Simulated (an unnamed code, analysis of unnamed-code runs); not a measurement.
# V_O (F centre) (+1) in a 64-atom cell of MgO (Fm-3m)

Wanted: the geometry of V_O (F centre) at charge +1 in MgO (Fm-3m), and the states that it brings. We take a cell of 64 host atoms with 1 O taken out.

Calculated with the unnamed code; plane-wave PAW DFT, PBE; relaxation and single points of a defect supercell at fixed charge in a uniform background.

## (1) The structure

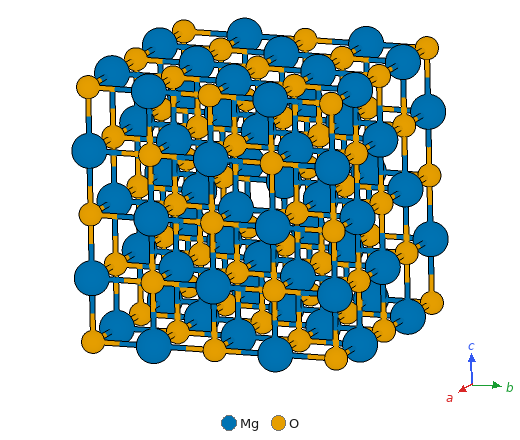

The starting structure, seen slightly off an axis (magnesium blue, oxygen orange). Some periodic images of atoms are drawn too.

The cell holds 63 atoms: 32 Mg and 31 O. Its edges and angles: a = 8.507 Å, b = 8.507 Å, c = 8.507 Å, α = 90.0°, β = 90.0°, γ = 90.0°. It derives from MgO (space group Fm-3m). Nearest the centre at fractional (0.250, 0.500, 0.500): Mg12 at 2.13 Å, Mg27 at 2.13 Å, Mg28 at 2.13 Å, Mg19 at 2.13 Å, Mg25 at 2.13 Å, Mg56 at 2.13 Å, O14 at 3.01 Å, O8 at 3.01 Å. The cell carries charge +1.

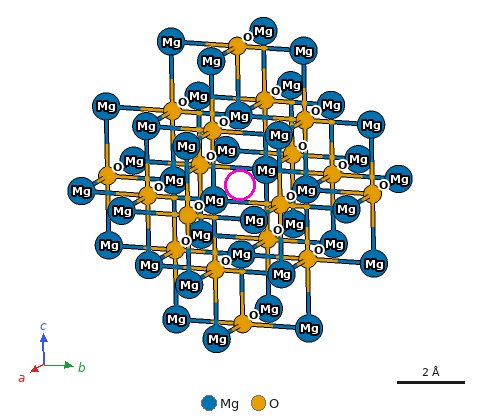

The atoms within 5 Å of the centre. A ring marks the centre wherever it is empty.

Coordinates:

```xyz
63
Lattice="8.5074 0.0000 0.0000 0.0000 8.5074 0.0000 0.0000 0.0000 8.5074" Properties=species:S:1:pos:R:3 pbc="T T T"
Mg    0.0000    0.0000    0.0000
Mg    0.0000    2.1269    2.1269
Mg    2.1269    0.0000    2.1269
Mg    2.1269    2.1269    0.0000
O     0.0000    0.0000    2.1269
O     0.0000    2.1269    0.0000
O     2.1269    0.0000    0.0000
O     2.1269    2.1269    2.1269
Mg    0.0000    0.0000    4.2537
Mg    0.0000    2.1269    6.3806
Mg    2.1269    0.0000    6.3806
Mg    2.1269    2.1269    4.2537
O     0.0000    0.0000    6.3806
O     0.0000    2.1269    4.2537
O     2.1269    0.0000    4.2537
O     2.1269    2.1269    6.3806
Mg    0.0000    4.2537    0.0000
Mg    0.0000    6.3806    2.1269
Mg    2.1269    4.2537    2.1269
Mg    2.1269    6.3806    0.0000
O     0.0000    4.2537    2.1269
O     0.0000    6.3806    0.0000
O     2.1269    4.2537    0.0000
O     2.1269    6.3806    2.1269
Mg    0.0000    4.2537    4.2537
Mg    0.0000    6.3806    6.3806
Mg    2.1269    4.2537    6.3806
Mg    2.1269    6.3806    4.2537
O     0.0000    4.2537    6.3806
O     0.0000    6.3806    4.2537
O     2.1269    6.3806    6.3806
Mg    4.2537    0.0000    0.0000
Mg    4.2537    2.1269    2.1269
Mg    6.3806    0.0000    2.1269
Mg    6.3806    2.1269    0.0000
O     4.2537    0.0000    2.1269
O     4.2537    2.1269    0.0000
O     6.3806    0.0000    0.0000
O     6.3806    2.1269    2.1269
Mg    4.2537    0.0000    4.2537
Mg    4.2537    2.1269    6.3806
Mg    6.3806    0.0000    6.3806
Mg    6.3806    2.1269    4.2537
O     4.2537    0.0000    6.3806
O     4.2537    2.1269    4.2537
O     6.3806    0.0000    4.2537
O     6.3806    2.1269    6.3806
Mg    4.2537    4.2537    0.0000
Mg    4.2537    6.3806    2.1269
Mg    6.3806    4.2537    2.1269
Mg    6.3806    6.3806    0.0000
O     4.2537    4.2537    2.1269
O     4.2537    6.3806    0.0000
O     6.3806    4.2537    0.0000
O     6.3806    6.3806    2.1269
Mg    4.2537    4.2537    4.2537
Mg    4.2537    6.3806    6.3806
Mg    6.3806    4.2537    6.3806
Mg    6.3806    6.3806    4.2537
O     4.2537    4.2537    6.3806
O     4.2537    6.3806    4.2537
O     6.3806    4.2537    4.2537
O     6.3806    6.3806    6.3806
```

Known beforehand: the electronic dielectric constant, 3.24, and the static one, 11.19, from a response run on this crystal (DFPT, PBE) at that run's own cell.

The cell's shortest repeat is 8.5 Å.

Spin is on, and the cell's moment is fixed at 1 μB.

## (2) Geometry, PBE

Each atom starts 0.05 Å or so off its site in a random direction: a symmetric start keeps its symmetry, and would miss off-centre moves and Jahn–Teller distortions. Forces are taken at the zone centre alone. The cell holds 1 electron fewer than the neutral one, with a uniform background that keeps it neutral on the whole. The electron count is odd, so at least one spin is unpaired; this run locks the moment at 1 μB.

qp1_M1.relax_smeared/input.yaml reads:

```yaml
crystal:
  lattice:
    - [4.2537018, 0.0, 0.0]
    - [0.0, 4.2537018, 0.0]
    - [0.0, 0.0, 4.2537018]
  atoms:
    - { symbol: Mg, position: [0.0, 0.0, 0.0] }
    - { symbol: Mg, position: [0.0, 0.5, 0.5] }
    - { symbol: Mg, position: [0.5, 0.0, 0.5] }
    - { symbol: Mg, position: [0.5, 0.5, 0.0] }
    - { symbol: O, position: [0.0, 0.0, 0.5] }
    - { symbol: O, position: [0.0, 0.5, 0.0] }
    - { symbol: O, position: [0.5, 0.0, 0.0] }
    - { symbol: O, position: [0.5, 0.5, 0.5] }
  supercell: [2, 2, 2]
  defects: [{ vacancy: 30 }]
total_charge: 1
basis:
  ecutwfc: 420
  xc_grid: 2
hamiltonian:
  xc: pbe
kpoints:
  mp_grid: { grid: [1, 1, 1] }
magnetization:
  spin_polarized: true
  initial_magnetization: 1
  spin_locking: { lock_magnetization: hard }
scf:
  occupations: { method: fermi_dirac, width: 0.01 }
  max_iter: 100
output:
  forces: true
  charged_corrections: { epsilon: 3.24, static_epsilon: 11.19 }
relax:
  f_tol: 0.01
  max_steps: 80
  random_displacement: { amplitude: 0.05, seed: 7 }
checkpoint:
  write: "../qp1_M1.relax_smeared.run"
  compress: false
  write_wavefunctions: true
  write_every: 100000
```

Launch:

```
$ dft run input.yaml --threads 4 --pin off --max-ram 7536MiB --backend cpu --events-out ev --progress --plain --runs-dir out
```

Numbers of over 12 decimals in the logs are rounded to 6 here.

What it wrote:

```text
[... repeated set-up lines and file paths are left out, and long positions are rounded to six places ...]
Engine: dft, x86_64-unknown-linux-gnu
Pseudopotentials: kind: paw
Pseudopotential: Mg, paw, valence charge 10, recommended cutoff 420 eV (normal), Mg.paw
Pseudopotential: O, paw, valence charge 6, recommended cutoff 420 eV (normal), O.paw
Functional definition: PBE
  parameter kappa = 0.804
  parameter beta = 0.066725
  exchange = pbe_x(kappa = kappa, mu = beta*pi^2/3)
  correlation = pbe_c(beta = beta)
Crystal: 63 atoms, lattice volume = 615.731 Å³
Basis set: ecut = 420 eV, 12053 PW (Γ), exchange–correlation on 120×120×120 points (8 copies of the dense FFT grid, shifted against one another)
Bands: 316, of which v1, the nominal top of the filled ones, is band 253 counted from 1 (252 counted from 0)
Symmetry: 1 space group operations
k-points: 1
Non-local potential: Mg, projectors of the file, l = 0: 3, l = 1: 2, l = 2: 1
Non-local potential: O, projectors of the file, l = 0: 2, l = 1: 2, l = 2: 1
PAW form: soft (Blöchl's): semilocal exchange-correlation on the pseudo side does not see the compensation charge
PAW one-centre angular grid: Mg, 110 points (default); XC on 64 Gauss nodes
PAW one-centre angular grid: O, 110 points (default); XC on 64 Gauss nodes
Initial density: superposition of atomic densities (chi_scale 0.1, normalization cell, long waves kept (reshape's long-wave potential 0.36 eV rms))
Starting moments: Σ|m| = 1 μB on 63 of 63 sites
Initial wavefunctions: pseudopotential atomic-orbital guess
Functional: x = pbe(κ = 0.804, μ = 0.219515), c = pbe(β = 0.066725)
SCF iter   1: F=—  HF=-79251.281538 eV  |F-HF|=—  |Δ(HF+E_count)|=         —  Δρ=3.92e-2 (↑3.60e-2 ↓3.92e-2)  dr2=1.87e1  dr2_m=7.23e-2  M=1.000 μB ∫|m|=1.025 μB  β_m=0.30  ethr=3.10e-3  ⟨swp⟩=6.0  Hψ=2700  notcnv=0  defer=14
preconditioner: auto → Resta (q_TF=auto, 2.640 Å⁻¹)  ε∞=3.5  [insulator: Δε(μ)=0.967 eV  Ē_g=15.072 eV  σ=0.010 eV  W_gap=1.00  n_scr=178 (ndim 8)  ℏωp=23.6 eV  f_vac=0.000  D(μ)=0.00/eV (n_scr^D=0)  ε∞_Penn≈3.5]
spin=Collinear: Resta preconditioning applied to the charge; magnetization (m = ρ↑ − ρ↓) channel mixes plain (no charge-response kernel on spin).
SCF iter   2: F=—  HF=-79249.325177 eV  |F-HF|=—  |Δ(HF+E_count)|=    1.96e0  Δρ=2.74e-2 (↑2.52e-2 ↓2.74e-2)  dr2=9.75e0  dr2_m=4.06e-2  M=1.000 μB ∫|m|=1.032 μB  β_m=0.63  ethr=3.10e-3  ⟨swp⟩=2.0  Hψ=737  notcnv=0  defer=118
SCF iter   3: F=—  HF=-79249.323952 eV  |F-HF|=—  |Δ(HF+E_count)|=   1.23e-3  Δρ=4.07e-3 (↑4.03e-3 ↓4.07e-3)  dr2=2.72e-1  dr2_m=8.28e-4  M=1.000 μB ∫|m|=1.060 μB  β_m=0.74  ethr=1.93e-3  ⟨swp⟩=2.5  Hψ=966  notcnv=0  defer=118
SCF iter   4: F=—  HF=-79249.462414 eV  |F-HF|=—  |Δ(HF+E_count)|=   1.38e-1  Δρ=1.67e-3 (↑1.58e-3 ↓1.67e-3)  dr2=5.34e-2  dr2_m=3.97e-5  M=1.000 μB ∫|m|=1.062 μB  β_m=0.67  ethr=5.39e-5  ⟨swp⟩=2.5  Hψ=929  notcnv=0  defer=118
SCF iter   5: F=—  HF=-79249.458536 eV  |F-HF|=—  |Δ(HF+E_count)|=   3.88e-3  Δρ=4.84e-4 (↑4.76e-4 ↓4.84e-4)  dr2=3.01e-3  dr2_m=1.39e-5  M=1.000 μB ∫|m|=1.062 μB  β_m=0.80  ethr=1.06e-5  ⟨swp⟩=2.0  Hψ=768  notcnv=0  defer=118
SCF iter   6: F=—  HF=-79249.462200 eV  |F-HF|=—  |Δ(HF+E_count)|=   3.66e-3  Δρ=1.66e-4 (↑1.64e-4 ↓1.66e-4)  dr2=4.06e-4  dr2_m=3.91e-7  M=1.000 μB ∫|m|=1.061 μB  β_m=0.73  ethr=5.96e-7  ⟨swp⟩=2.0  Hψ=772  notcnv=0  defer=118
SCF iter   7: F=—  HF=-79249.462181 eV  |F-HF|=—  |Δ(HF+E_count)|=   1.90e-5  Δρ=5.24e-5 (↑5.11e-5 ↓5.24e-5)  dr2=4.56e-5  dr2_m=4.31e-8  M=1.000 μB ∫|m|=1.061 μB  β_m=0.68  ethr=8.04e-8  ⟨swp⟩=2.0  Hψ=764  notcnv=0  defer=118
SCF iter   8: F=-79249.462202 eV  HF=-79249.462198 eV  |F-HF|=3.62e-6  |Δ(HF+E_count)|=   1.67e-5  Δρ=1.23e-5 (↑1.23e-5 ↓1.23e-5)  dr2=2.05e-6  dr2_m=7.55e-9  M=1.000 μB ∫|m|=1.061 μB  ethr=4.95e-10  ⟨swp⟩=2.0  Hψ=1908  notcnv=0
SCF 1 converged in 8 iterations: F = -79249.462202 eV  dr2 = 2.05e-6
  greatest PAW one-centre occupation: 1.000 electrons in one spin orbital (limit 2), on the Mg atom at site 32 (counted from 0), in its partial waves of l = 0
relax step   1: F+E_penalty+E_count = -79249.46220175 eV  Δ(F+E_penalty+E_count) = +0.000e0 eV  max|allowed force component| = 2.019e0 eV/Å  Δτ_max = 0.0000 Å  (8 SCF iters, dr2 threshold 2.50e-6 eV, accepted)
[... the SCF cycles and remarks between the steps are left out from here to the last step ...]
relax step   2: F+E_penalty+E_count = -79250.60012617 eV  Δ(F+E_penalty+E_count) = -1.138e0 eV  max|allowed force component| = 5.540e-1 eV/Å  Δτ_max = 0.1221 Å  (6 SCF iters, dr2 threshold 1.00e-4 eV, accepted)
relax step   3: F+E_penalty+E_count = -79250.90378157 eV  Δ(F+E_penalty+E_count) = -3.037e-1 eV  max|allowed force component| = 1.282e-2 eV/Å  Δτ_max = 0.0553 Å  (6 SCF iters, dr2 threshold 1.92e-5 eV, accepted)
relax step   4: F+E_penalty+E_count = -79250.90378356 eV  Δ(F+E_penalty+E_count) = -1.990e-6 eV  max|allowed force component| = 1.278e-2 eV/Å  Δτ_max = 0.0000 Å  (4 SCF iters, accepted)
SCF iter   1: F=—  HF=-79250.904179 eV  |F-HF|=—  |Δ(HF+E_count)|=         —  Δρ=9.98e-5 (↑9.12e-5 ↓9.98e-5)  dr2=1.76e-4  dr2_m=3.68e-7  M=1.000 μB ∫|m|=1.050 μB  β_m=0.30  ethr=3.11e-7  ⟨swp⟩=5.5  Hψ=1486  notcnv=0  defer=118
SCF iter   2: F=—  HF=-79250.904148 eV  |F-HF|=—  |Δ(HF+E_count)|=   3.19e-5  Δρ=7.17e-5 (↑6.57e-5 ↓7.17e-5)  dr2=9.05e-5  dr2_m=1.84e-7  M=1.000 μB ∫|m|=1.050 μB  β_m=0.65  ethr=3.48e-8  ⟨swp⟩=1.0  Hψ=728  notcnv=0  defer=118
SCF iter   3: F=—  HF=-79250.904008 eV  |F-HF|=—  |Δ(HF+E_count)|=   1.39e-4  Δρ=1.22e-5 (↑1.18e-5 ↓1.22e-5)  dr2=2.64e-6  dr2_m=1.10e-9  M=1.000 μB ∫|m|=1.050 μB  β_m=0.59  ethr=1.79e-8  ⟨swp⟩=2.0  Hψ=955  notcnv=0  defer=118
SCF iter   4: F=—  HF=-79250.904008 eV  |F-HF|=—  |Δ(HF+E_count)|=   3.99e-7  Δρ=4.00e-6 (↑3.99e-6 ↓4.00e-6)  dr2=2.37e-7  dr2_m=4.33e-10  M=1.000 μB ∫|m|=1.050 μB  β_m=0.79  ethr=5.23e-10  ⟨swp⟩=2.0  Hψ=763  notcnv=0  defer=118
SCF iter   5: F=-79250.904008 eV  HF=-79250.904008 eV  |F-HF|=1.31e-8  |Δ(HF+E_count)|=   6.53e-8  Δρ=1.18e-6 (↑1.10e-6 ↓1.18e-6)  dr2=2.56e-8  dr2_m=2.79e-11  M=1.000 μB ∫|m|=1.050 μB  ethr=1.98e-11  ⟨swp⟩=3.0  Hψ=1650  notcnv=0
SCF 5 converged in 5 iterations: F = -79250.904008 eV  dr2 = 2.56e-8
relax step   5: F+E_penalty+E_count = -79250.90400797 eV  Δ(F+E_penalty+E_count) = -2.244e-4 eV  max|allowed force component| = 7.070e-4 eV/Å  Δτ_max = 0.0016 Å  (5 SCF iters, accepted)
NSCF: frozen V_eff on 1 k-points
the band table was solved once a step of the walk had ended and its energy, with any forces and stress, was formed, with the checks that follow a solve (2289 applications of the Hamiltonian). They found nothing against the state; [...]
SCF converged after 5 iterations
Magnetization: 1.0000 μB (253.0000 up, 252.0000 down)
Absolute magnetization: 1.0496 μB (∫|ρ↑−ρ↓|, with the PAW one-centre terms)
Spin contamination: 0.0025 ħ² per cell (⟨S²⟩ above its minimum at these occupations)
Per-site moments (μB) at R_I (Å): [(0.000322704, 0.874846), (8.522412638675844e-5, 0.877337), (0.00124693, 0.871397), [... 60 left out ...]
Free energy (F): -79250.904008 eV
Harris-Foulkes:  -79250.904008 eV  (|F-HF|=1.31e-8)
Internal energy: -79250.904008 eV  (E = F + TS)
E sigma→0 (E₀):  -79250.904008 eV
Fermi energy:    10.031109 (↑ 10.977500, ↓ 9.174082) eV
--- Per-component energies (eV) ---
  E_band       = -9615.837677
  E_kinetic    = 7971.959334
  E_local      = -52390.331832  (includes V_loc(G=0)·N_el)
  E_nonlocal   = 4519.148847
  E_hartree    = 18228.428046
  E_xc         = -3276.635173
  E_vxc        = -4198.378127  (∫ρ·V_xc dr)
  E_paw        = -14246.502538  (= ΣΔE_a)
  E_vpaw       = -1975.177663  (= ΣTr[D̂ρ^β])
  E_aug_tail   = 0.076608  (compensation charges beyond the density's cutoff)
  E_ewald      = -40057.047300
  E_smearing   = -0.000000  (= −TS)
  E_closure    = 0.000000  (closes the sum)
  E_deformation_potential = 17.657641  (in the stress; not in F)
  Σ components = -79250.904008   (vs F -79250.904008, Δ=0.00e0)
--- Forces (eV/Å), atoms counted from 1 ---
  atom   1  Mg    -0.00005545     0.00005241     0.00001945
  atom   2  Mg    -0.00010957     0.00000852    -0.00011413
  [... 5 atoms left out ...]
  atom   8  O      0.00015194     0.00026140     0.00035831
  [... 3 atoms left out ...]
  atom  12  Mg    -0.00015303     0.00069536     0.00016647
  [... 1 atom left out ...]
  atom  14  O      0.00019783     0.00014892    -0.00008837
  [... 4 atoms left out ...]
  atom  19  Mg    -0.00011096     0.00006918     0.00063226
  [... 4 atoms left out ...]
  atom  24  O     -0.00002589    -0.00044801     0.00029916
  atom  25  Mg     0.00062902     0.00016049    -0.00004612
  [... 1 atom left out ...]
  atom  27  Mg    -0.00017648     0.00003104    -0.00070664
  atom  28  Mg    -0.00007146    -0.00057082     0.00005787
  [... 2 atoms left out ...]
  atom  31  O      0.00011907    -0.00043885    -0.00046244
  [... 24 atoms left out ...]
  atom  56  Mg    -0.00067247    -0.00005302     0.00016564
  [... 7 atoms left out ...]
  max |Σ_I F_I| component: 2.81e-4 eV/Å
--- Charged-cell corrections in eV (Makov–Payne, q = +1.000 e, ε = 11.190) ---
  F (periodic)     = -79250.904008  (uncorrected; the corrections below are reported, never added to it)
  E_corr1          = +0.214585  (monopole, q²α_M/2εL)
  F Makov-Payne    = -79250.689423  (F + E_corr1; no measured alignment; for a localised charge, not one spread in a band: unchecked)
  no potential alignment in this run, which stands beside a crystal: run the host's input off dft write-host-input, and read the two finished runs by dft place-levels (neither reads a slab, a wire or a sheet, whose cell leaves a vacuum)
--- Band table (eV) ---
  k-point 0 ↑: bands = ["-64.8775", "-64.8762", "-64.8762", "-64.8762", [... 308 left out ...] "19.5078", "19.5078", "19.5078", "19.5520"]
  k-point 0 ↓: bands = ["-64.8679", "-64.8666", "-64.8666", "-64.8665", [... 308 left out ...] "19.6122", "19.6122", "19.6383", "19.6384"]
--- Relaxed structure (5 steps of the walk, 5 accepted, 0 SCFs on fresh bases) ---
  F+E_penalty+E_count = -79250.90400797 eV   max|allowed force component| = 7.070e-4 eV/Å
  atoms:
    - { symbol: Mg, position: [-0.000208, -0.000724, -0.000145] }
    - { symbol: Mg, position: [0.000523, 0.249298, 0.249879] }
    [... 5 atoms left out ...]
    - { symbol: O, position: [0.250498, 0.251982, 0.252560] }
    [... 3 atoms left out ...]
    - { symbol: Mg, position: [0.250502, 0.237232, 0.499852] }
    [... 1 atom left out ...]
    - { symbol: O, position: [0.003208, 0.251984, 0.499856] }
    [... 4 atoms left out ...]
    - { symbol: Mg, position: [0.250500, 0.499274, 0.237811] }
    [... 4 atoms left out ...]
    - { symbol: O, position: [0.250500, 0.746570, 0.252562] }
    - { symbol: Mg, position: [-0.011543, 0.499273, 0.499855] }
    [... 1 atom left out ...]
    - { symbol: Mg, position: [0.250502, 0.499275, 0.761899] }
    - { symbol: Mg, position: [0.250499, 0.761318, 0.499855] }
    [... 2 atoms left out ...]
    - { symbol: O, position: [0.250498, 0.746571, 0.747150] }
    [... 24 atoms left out ...]
    - { symbol: Mg, position: [0.512544, 0.499276, 0.499853] }
    [... 7 atoms left out ...]
```

It took 15 s on 4 threads of Intel Xeon 6975P-C (Granite Rapids), shared host; peak memory 1.5 GiB; 58 s of CPU time.

Relaxation path:

```csv
step,energy less that of the first step (eV),largest force component (eV/Å)
1,0.0000,2.0195
2,-1.1379,0.5540
3,-1.4416,0.0128
4,-1.4416,0.0128
5,-1.4418,0.0007
```

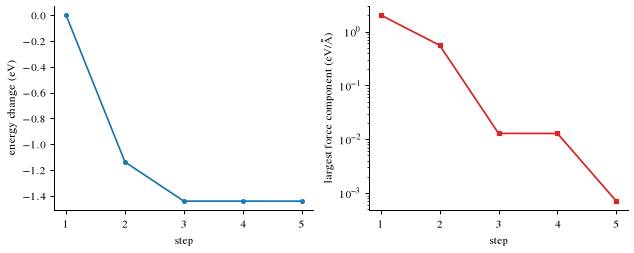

Energy and largest force along the relaxation.

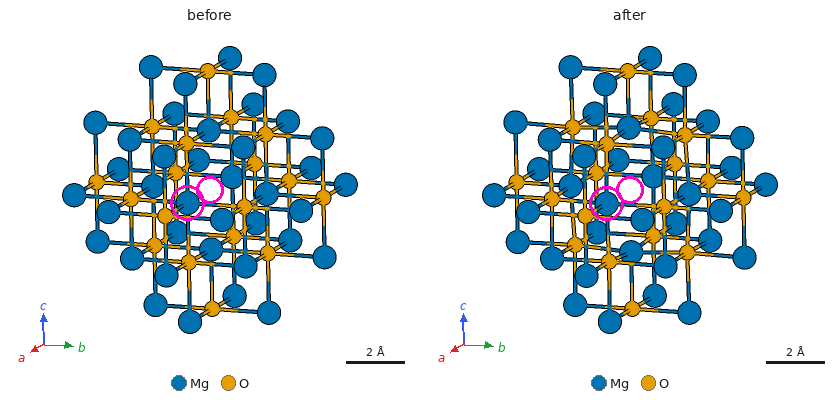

Before and after: the atoms that start within 5 Å of the centre. Mg56, which moves most, is ringed if it is among them. A ring with no atom in it marks the empty centre.

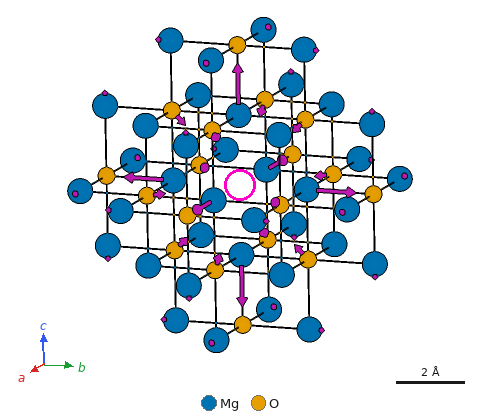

Displacements in the relaxation from the typed sites near the centre, exaggerated, the mean shift taken out; the longest in the cell stands for 0.10 Å. A ring marks the centre wherever it is empty.

The atoms that moved most (Å, from the sites as typed, ahead of the random displacement, the mean shift of all atoms taken out):

```csv
atom,dx,dy,dz,length
Mg56,0.102,0.000,0.000,0.102
Mg27,0.000,0.000,0.102,0.102
Mg12,0.000,-0.102,0.000,0.102
Mg19,0.000,0.000,-0.102,0.102
Mg28,0.000,0.102,0.000,0.102
Mg25,-0.102,0.000,0.000,0.102
O45,-0.023,0.023,0.000,0.033
O14,0.023,0.023,0.000,0.033
```

The largest force component ends at 0.0007 eV/Å, within the tolerance of 0.01 eV/Å. The energy fell by 1.44 eV, counted from the randomly displaced start.

Neighbours of the ideal centre at the end:

```csv
atom,distance (Å)
Mg28,2.223
Mg25,2.225
Mg27,2.228
Mg19,2.231
Mg56,2.234
Mg12,2.235
O30,2.968
O31,2.970
O29,2.971
O24,2.972
O21,2.973
O61,2.974
O14,2.977
O60,2.977
O16,2.979
O52,2.979
```

[end of part 1 of 2]

[Logs are printed without paths, hosts, clocks, repeated set-up lines and the standing remarks that a program may print on its own settings, such as how far it seeks lower states.]

[Hosts, paths, dates, database ids (printed as entryN), source tags and the programs' standing remarks are cut or masked in the printed files.]

[A defect's name tells the site on which it was built; relaxed atoms can leave that site.]

[For some hosts the program warned that the k-mesh of the response run may be too coarse for force constants and the static dielectric constant; such warnings are not shown here.]
